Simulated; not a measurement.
# CO on As (001), part 3 of 3

The task, for As: find where and how strongly CO adsorbs.

DFT PBE+D3(BJ), scalar-relativistic, plane waves, PAW. The steps go on from the part before.

### 5 CO at the bridge (As-As) site

File input.yaml:

```yaml
crystal:
  lattice:
    - [3.7842262348, 0.0, 0.0]
    - [-1.8921131174, 3.277236053, 0.0]
    - [0.0, 0.0, 28.1643531242]
  atoms:
    - { symbol: As, position: [0.3333333333, 0.6666666667, 0.301799937] }
    - { symbol: As, position: [0.6666666667, 0.3333333333, 0.3474562128] }
    - { symbol: As, position: [0.0, 0.0, 0.4212501091] }
    - { symbol: As, position: [0.3333333333, 0.6666666667, 0.4668280573] }
    - { symbol: As, position: [0.6666666667, 0.3333333333, 0.5418646618] }
    - { symbol: As, position: [0.0, 0.0, 0.5882446694] }
    - { symbol: C, position: [0.5, 1.0, 0.6116785469] }
    - { symbol: O, position: [0.5, 1.0, 0.6525103031] }
basis:
  ecutwfc: 420
kpoints:
  mp_grid: { grid: [9, 9, 1] }
hamiltonian:
  xc: pbe
  dispersion: d3bj
scf:
  occupations: { method: gaussian, width: 0.1 }
output:
  forces: true
  eigenvalues: true
relax:
  adjacent_minimum: "off"
  f_tol: 0.03
  max_steps: 70
  constraints: [{ sites: [0, 1, 2] }]
efield:
  axis: 3
  dipole_correction: true
  ramp_width: 0.04
```

Run with:

```console
> dft run input.yaml --threads 1 --pin off --max-ram 3072MiB --backend cpu --events-out ev --progress --plain --runs-dir out
```

The program printed:

```text
Warning: RAYON_NUM_THREADS=1 ignored (pool sized by the plan → 1); use --threads N
Engine: dft, x86_64-unknown-linux-gnu
Pseudopotentials: kind: paw
Pseudopotential: As, paw, valence charge 15, recommended cutoff 420 eV (normal), As.paw
Pseudopotential: C, paw, valence charge 4, recommended cutoff 420 eV (normal), C.paw
Pseudopotential: O, paw, valence charge 6, recommended cutoff 420 eV (normal), O.paw
Functional definition: PBE
  parameter kappa = 0.804
  parameter beta = 0.06672455060314922
  exchange = pbe_x(kappa = kappa, mu = beta*pi^2/3)
  correlation = pbe_c(beta = beta)
Crystal: 8 atoms, lattice volume = 349.289 Å³
Basis set: ecut = 420 eV, 6863 PW (Γ), exchange–correlation on 54×54×384 points (8 copies of the dense FFT grid, shifted against one another)
Bands: 60, of which v1, the nominal top of the filled ones, is band 50 counted from 1 (49 counted from 0)
Symmetry: 2 space group operations
Space group: Cm (ITA 8), of the structure as read, at distance tolerance 7.0e-5 Å
k-points: 25 of 81 (time reversal used)
Non-local potential: As, projectors of the file, l = 0: 2, l = 1: 2, l = 2: 3, l = 3: 1
Non-local potential: C, projectors of the file, l = 0: 2, l = 1: 2, l = 2: 1
Non-local potential: O, projectors of the file, l = 0: 2, l = 1: 2, l = 2: 1
PAW form: soft (Blöchl's): semilocal exchange-correlation on the pseudo side does not see the compensation charge
PAW one-centre angular grid: As, 590 points (default); XC on 64 Gauss nodes
PAW one-centre angular grid: C, 110 points (default); XC on 64 Gauss nodes
PAW one-centre angular grid: O, 110 points (default); XC on 64 Gauss nodes
Initial density: superposition of atomic densities (neutral atoms: chi_scale 0, normalization atom), corrected by the library's trained network
Initial wavefunctions: pseudopotential atomic-orbital guess
Functional: x = pbe(κ = 0.804, μ = 0.2195149727645171), c = pbe(β = 0.06672455060314922)
SCF iter   1: F=—  HF=-29952.785586 eV  |F-HF|=—  |Δ(HF+E_count)|=         —  Δρ=7.05e-3  dr2=2.67e0  ethr=1.77e-3  p=-0.049 e·Å  D=-2.52e-2 V/Å  ΔV_dip=0.71 eV  dr2_dipole=1.18e0  V_vac-E_F(+/−)=5.57/4.85 eV  ⟨swp⟩=10.2  Hψ=6588  notcnv=0  defer=3
efield: sawtooth ramp at fractional position 0.9572 (placed from the atoms, in the widest stretch of the axis that holds none; the zero of the levels goes with the place), width 0.0400; the density the first Hamiltonian is built on has a dipole p = -0.049 e·Å; the dipole correction subtracts the counter field D = -2.52e-2 V/Å, which shifts the + side's vacuum level by +0.71 eV against the − side's; the planar-averaged density in the ramp window peaks in size at 5.4e-6 e/Å³
preconditioner: auto → LDOS  [insulator: Δε(μ)=0.122 eV  Ē_g=9.362 eV  σ=0.100 eV  W_gap=0.61  n_scr=72 (ndim 8)  ℏωp=12.2 eV  f_vac=0.571  D(μ)=1.47/eV (n_scr^D=6)  ε∞_Penn≈2.7  β→1.0]
SCF iter   2: F=—  HF=-29952.826039 eV  |F-HF|=—  |Δ(HF+E_count)|=   4.05e-2  Δρ=6.15e-3  dr2=3.60e0  ethr=1.77e-3  p=-0.132 e·Å  D=-6.82e-2 V/Å  ΔV_dip=1.92 eV  dr2_dipole=1.74e0  V_vac-E_F(+/−)=6.02/4.09 eV  ⟨swp⟩=2.6  Hψ=1920  notcnv=0  defer=72
SCF iter   3: F=—  HF=-29952.688039 eV  |F-HF|=—  |Δ(HF+E_count)|=   1.38e-1  Δρ=8.77e-4  dr2=4.90e-3  ethr=1.77e-3  p=-0.080 e·Å  D=-4.14e-2 V/Å  ΔV_dip=1.17 eV  dr2_dipole=4.12e-5  V_vac-E_F(+/−)=5.70/4.53 eV  ⟨swp⟩=2.1  Hψ=1869  notcnv=0  defer=62
SCF iter   4: F=—  HF=-29952.687852 eV  |F-HF|=—  |Δ(HF+E_count)|=   1.86e-4  Δρ=3.49e-4  dr2=2.09e-3  ethr=4.90e-6  p=-0.080 e·Å  D=-4.14e-2 V/Å  ΔV_dip=1.16 eV  dr2_dipole=4.09e-5  V_vac-E_F(+/−)=5.68/4.52 eV  ⟨swp⟩=2.6  Hψ=2210  notcnv=0  defer=65
SCF iter   5: F=—  HF=-29952.687694 eV  |F-HF|=—  |Δ(HF+E_count)|=   1.58e-4  Δρ=1.13e-4  dr2=9.00e-5  ethr=2.09e-6  p=-0.079 e·Å  D=-4.08e-2 V/Å  ΔV_dip=1.15 eV  dr2_dipole=2.39e-7  V_vac-E_F(+/−)=5.68/4.53 eV  ⟨swp⟩=2.0  Hψ=1636  notcnv=0  defer=65
SCF iter   6: F=-29952.687697 eV  HF=-29952.687698 eV  |F-HF|=1.22e-6  |Δ(HF+E_count)|=   3.57e-6  Δρ=4.04e-5  dr2=7.94e-6  ethr=2.25e-8  p=-0.079 e·Å  D=-4.08e-2 V/Å  ΔV_dip=1.15 eV  dr2_dipole=1.64e-11  V_vac-E_F(+/−)=5.68/4.53 eV  ⟨swp⟩=12.6  Hψ=6609  notcnv=0
SCF 1 converged in 6 iterations: F = -29952.687697 eV  dr2 = 7.94e-6
relax step   1: F+E_penalty+E_count = -29952.68769675 eV  Δ(F+E_penalty+E_count) = +0.000e0 eV  max|allowed force component| = 5.712e0 eV/Å  Δτ_max = 0.0000 Å  (6 SCF iters, dr2 threshold 2.25e-5 eV, accepted)
[... from here on, the SCF cycles and remarks between the steps are left out ...]
relax step   2: F+E_penalty+E_count = -29953.93996478 eV  Δ(F+E_penalty+E_count) = -1.252e0 eV  max|allowed force component| = 5.323e0 eV/Å  Δτ_max = 0.1946 Å  (6 SCF iters, dr2 threshold 1.00e-4 eV, accepted)
relax step   3: F+E_penalty+E_count = -29954.61447520 eV  Δ(F+E_penalty+E_count) = -6.745e-1 eV  max|allowed force component| = 4.460e0 eV/Å  Δτ_max = 0.1948 Å  (6 SCF iters, dr2 threshold 1.00e-4 eV, accepted)
relax step   4: F+E_penalty+E_count = -29954.98896471 eV  Δ(F+E_penalty+E_count) = -3.745e-1 eV  max|allowed force component| = 2.817e0 eV/Å  Δτ_max = 0.1945 Å  (6 SCF iters, dr2 threshold 1.00e-4 eV, accepted)
relax step   5: F+E_penalty+E_count = -29955.18680081 eV  Δ(F+E_penalty+E_count) = -1.978e-1 eV  max|allowed force component| = 6.115e-1 eV/Å  Δτ_max = 0.1947 Å  (7 SCF iters, dr2 threshold 1.00e-4 eV, accepted)
relax step   6: F+E_penalty+E_count = -29955.28092405 eV  Δ(F+E_penalty+E_count) = -9.412e-2 eV  max|allowed force component| = 3.926e-1 eV/Å  Δτ_max = 0.1926 Å  (7 SCF iters, dr2 threshold 2.34e-5 eV, accepted)
relax step   7: F+E_penalty+E_count = -29955.34811866 eV  Δ(F+E_penalty+E_count) = -6.719e-2 eV  max|allowed force component| = 3.634e-1 eV/Å  Δτ_max = 0.1948 Å  (7 SCF iters, dr2 threshold 9.63e-6 eV, accepted)
relax step   8: F+E_penalty+E_count = -29955.40324783 eV  Δ(F+E_penalty+E_count) = -5.513e-2 eV  max|allowed force component| = 3.816e-1 eV/Å  Δτ_max = 0.2000 Å  (7 SCF iters, dr2 threshold 5.44e-5 eV, accepted)
relax step   9: F+E_penalty+E_count = -29955.43553119 eV  Δ(F+E_penalty+E_count) = -3.228e-2 eV  max|allowed force component| = 5.272e-1 eV/Å  Δτ_max = 0.1951 Å  (7 SCF iters, dr2 threshold 1.00e-4 eV, accepted)
relax step  10: F+E_penalty+E_count = -29955.45954022 eV  Δ(F+E_penalty+E_count) = -2.401e-2 eV  max|allowed force component| = 1.635e-1 eV/Å  Δτ_max = 0.1919 Å  (7 SCF iters, dr2 threshold 1.00e-4 eV, accepted)
relax step  11: F+E_penalty+E_count = -29955.47496433 eV  Δ(F+E_penalty+E_count) = -1.542e-2 eV  max|allowed force component| = 3.262e-1 eV/Å  Δτ_max = 0.1948 Å  (8 SCF iters, dr2 threshold 2.57e-6 eV, accepted)
relax step  12: F+E_penalty+E_count = -29955.48291569 eV  Δ(F+E_penalty+E_count) = -7.951e-3 eV  max|allowed force component| = 1.070e-1 eV/Å  Δτ_max = 0.2000 Å  (7 SCF iters, dr2 threshold 1.02e-5 eV, accepted)
relax step  13: F+E_penalty+E_count = -29955.48148450 eV  Δ(F+E_penalty+E_count) = +1.431e-3 eV  max|allowed force component| = 4.114e-1 eV/Å  Δτ_max = 0.1948 Å  (7 SCF iters, dr2 threshold 1.23e-6 eV, rejected (line search))
relax step  14: F+E_penalty+E_count = -29955.48513951 eV  Δ(F+E_penalty+E_count) = -2.224e-3 eV  max|allowed force component| = 9.555e-2 eV/Å  Δτ_max = 0.0950 Å  (10 SCF iters, accepted)
relax step  15: F+E_penalty+E_count = -29955.48532111 eV  Δ(F+E_penalty+E_count) = -1.816e-4 eV  max|allowed force component| = 7.040e-2 eV/Å  Δτ_max = 0.0902 Å  (8 SCF iters, dr2 threshold 9.82e-7 eV, accepted)
relax step  16: F+E_penalty+E_count = -29955.48565002 eV  Δ(F+E_penalty+E_count) = -3.289e-4 eV  max|allowed force component| = 1.544e-2 eV/Å  Δτ_max = 0.0184 Å  (5 SCF iters, dr2 threshold 2.69e-6 eV, accepted)
relax step  17: F+E_penalty+E_count = -29955.48565335 eV  Δ(F+E_penalty+E_count) = -3.331e-6 eV  max|allowed force component| = 1.472e-2 eV/Å  Δτ_max = 0.0000 Å  (4 SCF iters, accepted)
SCF converged after 4 iterations
Free energy (F): -29955.485653 eV
Harris-Foulkes:  -29955.485653 eV  (|F-HF|=8.09e-9)
Internal energy: -29955.482638 eV  (E = F + TS)
E sigma→0 (E₀):  -29955.484146 eV
Entropy (-TS):   -0.003015 eV (-0.377 meV/atom)
Fermi energy:    1.761114 eV
Dipole field:    D = 0.003226 V/Å  (p = 0.006227 e·Å, saw-weighted, corrected)
Work function:   Φ+ = 4.3838 eV   Φ− = 4.4747 eV
Levels:          The Fermi level and band energies are counted from a zero that moves with the ramp; work functions are not
--- Per-component energies (eV) ---
  E_band       = -2291.605823
  E_kinetic    = 867.120818
  E_local      = -125245.183996  (includes V_loc(G=0)·N_el)
  E_nonlocal   = -3946.391297
  E_hartree    = 62649.082477
  E_xc         = -591.927955
  E_vxc        = -621.488577  (∫ρ·V_xc dr)
  E_paw        = -11264.310010  (= ΣΔE_a)
  E_vpaw       = 1356.106855  (= ΣTr[D̂ρ^β])
  E_aug_tail   = 0.002499  (compensation charges beyond the density's cutoff)
  E_efield     = 0.000010  (sawtooth field / dipole correction)
  E_vefield    = 0.063889  (∫n·V_field dr)
  E_ewald      = 47578.381304
  E_disp       = -2.256488  (pairwise vdW)
  E_smearing   = -0.003015  (= −TS)
  E_closure    = -0.000000  (closes the sum)
  Σ components = -29955.485653   (vs F -29955.485653, Δ=0.00e0)
--- Forces (eV/Å), atoms counted from 1 ---
  atom   1  As    -0.00000000    -0.00018442    -0.19514833
  atom   2  As     0.00000000    -0.00094896     0.14520784
  atom   3  As     0.00000000     0.00423708     0.04885182
  atom   4  As    -0.00000000    -0.00339092     0.00223713
  atom   5  As     0.00000000     0.00272228    -0.00531541
  atom   6  As     0.00000000    -0.00253584     0.00632893
  atom   7  C      0.00000000    -0.01462468    -0.01372063
  atom   8  O     -0.00000000     0.01472183     0.01151433
  max |Σ_I F_I| component: 4.43e-5 eV/Å
--- Band table (eV; the first three rows and the last of 25) ---
  k-point 0: bands = ["-34.5181", "-34.5181", "-34.5050", "-34.5049", "-34.4936", "-34.4935", "-34.4858", "-34.4857", "-34.4712", "-34.4711", "-34.4681", "-34.4543", "-34.4543", "-34.4526", "-34.4237", "-34.3929", "-34.3928", "-34.3801", "-34.3551", "-34.3551", "-34.3067", "-34.3063", "-34.2627", "-34.2621", "-34.2587", "-34.2586", "-34.2574", "-34.2079", "-34.2078", "-34.1990", "-23.1205", "-13.0737", "-12.4787", "-11.8657", "-8.0270", "-7.7769", "-6.2951", "-5.5100", "-5.4143", "-4.6361", "-3.4210", "-0.1930", "-0.1905", "-0.0312", "0.0135", "0.0162", "0.1318", "0.1376", "0.8238", "1.4574", "1.6517", "2.6632", "2.6761", "3.5827", "3.6146", "3.6617", "3.9169", "3.9802", "4.3153", "4.5661"]
[... 3 lines left out ...]
--- Relaxed structure (17 steps of the walk, 16 accepted, 0 SCFs on fresh bases) ---
  F+E_penalty+E_count = -29955.48565335 eV   max|allowed force component| = 1.472e-2 eV/Å
  atoms:
    - { symbol: As, position: [0.33333333335, 0.6666666667, 0.301799937] }
    - { symbol: As, position: [0.66666666665, 0.3333333333, 0.34745621280000005] }
    - { symbol: As, position: [0.0, 0.0, 0.42125010910000005] }
    - { symbol: As, position: [0.33334370451136836, 0.6666874090227367, 0.46679894469388555] }
    - { symbol: As, position: [0.667465962380004, 0.334931924760008, 0.5417098968669759] }
    - { symbol: As, position: [0.0004278931942849983, 0.0008557863885699972, 0.587864045746266] }
    - { symbol: C, position: [0.4132649581725247, 0.8265299163450492, 0.6834356014519961] }
    - { symbol: O, position: [0.5332965465640771, 1.0665930931281542, 0.712598025006043] }
```

It took 6.5 min on 1 thread of Intel Xeon 6975P-C (Granite Rapids), shared host; peak memory 0.81 GiB.

Step by step:

```
step  energy from step 1 (eV/cell)  largest force component (eV/Å)
   1                        0.0000                          5.7116
   2                       -1.2523                          5.3225
   3                       -1.9268                          4.4598
   4                       -2.3013                          2.8174
   5                       -2.4991                          0.6115
   6                       -2.5932                          0.3926
   7                       -2.6604                          0.3634
   8                       -2.7156                          0.3816
   9                       -2.7478                          0.5272
  10                       -2.7718                          0.1635
  11                       -2.7873                          0.3262
  12                       -2.7952                          0.1070
  13                       -2.7938                          0.4114
  14                       -2.7974                          0.0956
  15                       -2.7976                          0.0704
  16                       -2.7980                          0.0154
  17                       -2.7980                          0.0147
```

Step 1 is the start. Step 13 was tried and not accepted.

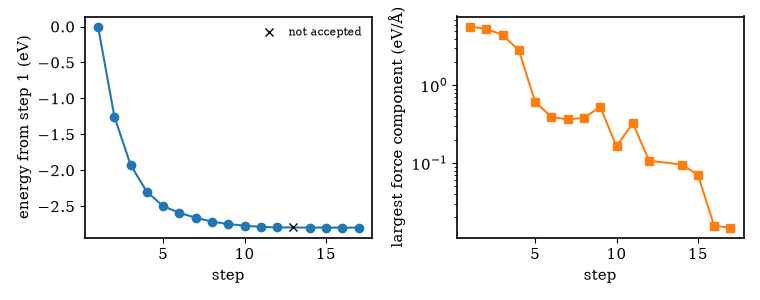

Energy and largest force along the relaxation.

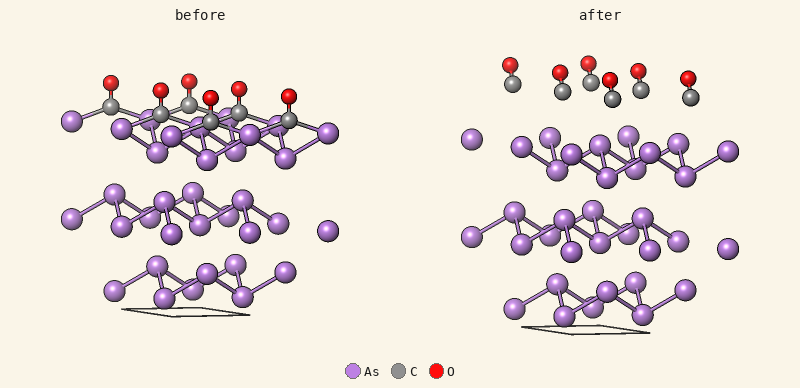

The structure before (left) and after (right) the relaxation, drawn at the same scale.

From the log: work function 4.38 eV (top face), 4.47 eV (bottom face); dipole along +c 0.006 e·Å per cell.

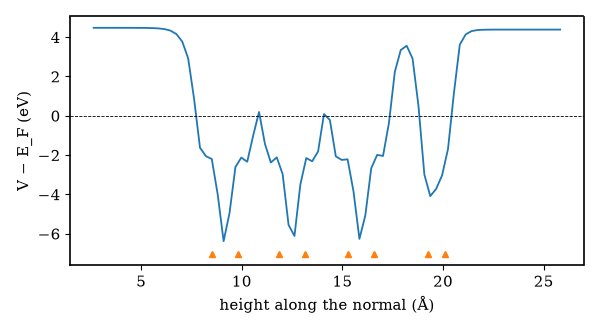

Plane-averaged electrostatic potential energy of an electron across the slab, counted from the Fermi level; triangles mark the atomic planes. The flat parts are the vacuum levels.

### 6 Adsorption of CO: the sites compared

E_ads = E(slab + CO) − E(slab) − E(free CO), negative where bound. The free CO was computed alone in a box, spin-polarised where it has unpaired electrons: -816.620 eV. Places are fractions of a and b; there is one adsorbate per 12.4 Å². Heights count from the highest slab atom, and bonded means within 1.25 times the sum of covalent radii.

```csv
start,ends at,E_ads (eV),height (Å),shortest contact (Å),"Δφ, top (eV)",Δ dipole (e·Å),in one piece
"top (As) at (0.00, 0.00)","(0.00, 0.00), 0 bonded",-0.09,3.96,C–As 3.96,-0.58,+0.039,yes
"hollow (nearest As) at (0.33, 0.67)","(0.33, 0.67), 0 bonded",-0.14,2.19,C–As 3.09,-0.23,+0.008,yes
"bridge (As-As) at (0.50, 0.00)","(0.41, 0.83), 0 bonded",-0.19,2.69,C–As 3.34,-0.11,+0.005,yes
```

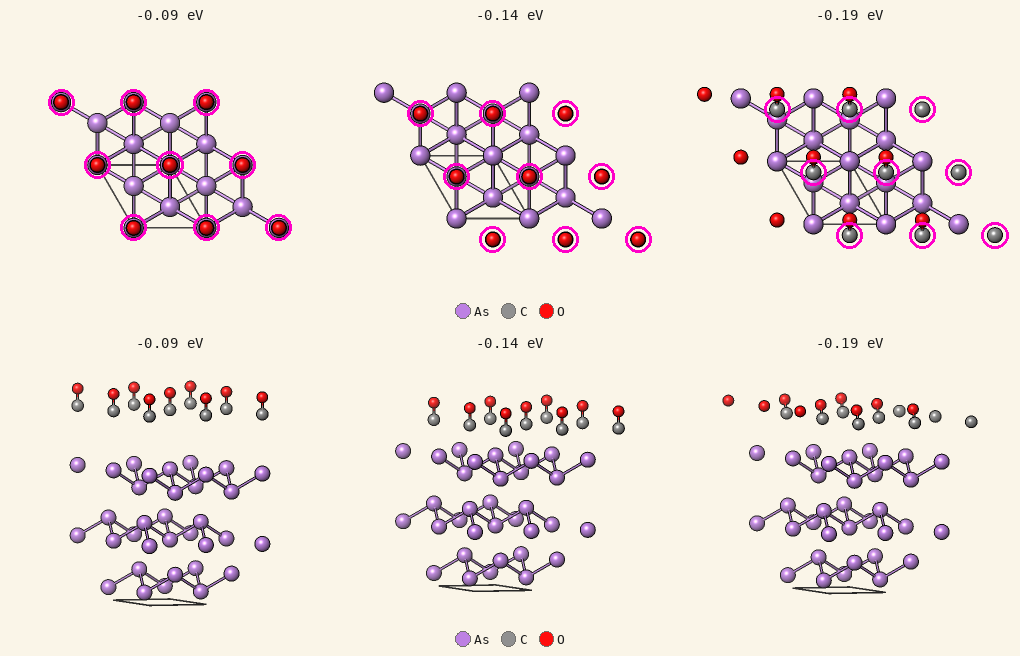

The relaxed ends in the table's order, from above (the anchoring atom ringed) and from the side. 2×2 surface cells are drawn, with atoms on the cell's edges repeated; the outline under the slab is one cell, and the vacuum is left out.

### 7 Outcome

This closing draws on all 3 parts.

```
      quantity                                                                 value
CO: lowest end  E_ads -0.19 eV, from the bridge (As-As) start, 0 bonded, 2.69 Å high
```

What this shows: CO binds with 0.19 eV at best, as in physisorption or a weak bond; the ends span 0.09 eV. A start on a symmetric site keeps its symmetry, so an end may be a saddle point and not a minimum.
